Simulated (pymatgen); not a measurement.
# Ba₃ZnRu₂O₉ seen with X-rays and with neutrons

Ba₃ZnRu₂O₉ in the hexagonal space group P6₃/mmc, with a = 5.861 Å and c = 14.432 Å (computed by DFT). The two patterns below are simulations from the same structure, for Cu Kα radiation (1.5418 Å) and neutrons of 2.0775 Å (without magnetic scattering). The axis Q = 4π sin θ/λ doesn’t depend on the wavelength, so lines of the same planes stand at the same place.

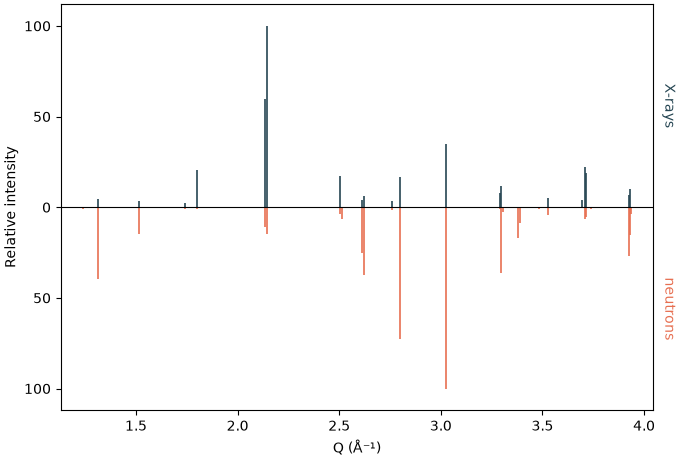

In the range that both cover, (110) (d = 2.931 Å) is the strongest line with X-rays and (204) (d = 2.076 Å) with neutrons. (204) goes from 35 % with X-rays to 100 % with neutrons. (110) goes from 100 % with X-rays to 15 % with neutrons. X-rays scatter from electrons, so Ba with 56 of them outweighs O with 8, and the atoms' scattering falls off towards high Q. Neutrons scatter from nuclei, without such a fall-off, and with scattering lengths that have nothing to do with the number of electrons: 5.1 fm for Ba, 7.0 fm for Ru, 5.7 fm for Zn and 5.8 fm for O. The X-ray pattern was computed with B factors of 0.2 to 0.4 Å², the neutron pattern with the atoms at rest. Both patterns are scaled to their strongest line in the range shown; lines under about 2 % are missing. Whether Ba₃ZnRu₂O₉ takes this structure at room conditions isn't tested here.

Wall times of the underlying runs (pymatgen, Ba3ZnRu2O9), all on 1 thread of Arm Neoverse V1, shared host:

| run | wall time |
| --- | --- |
| X-ray powder pattern | 1.5 s |
| neutron powder pattern | 1.4 s |
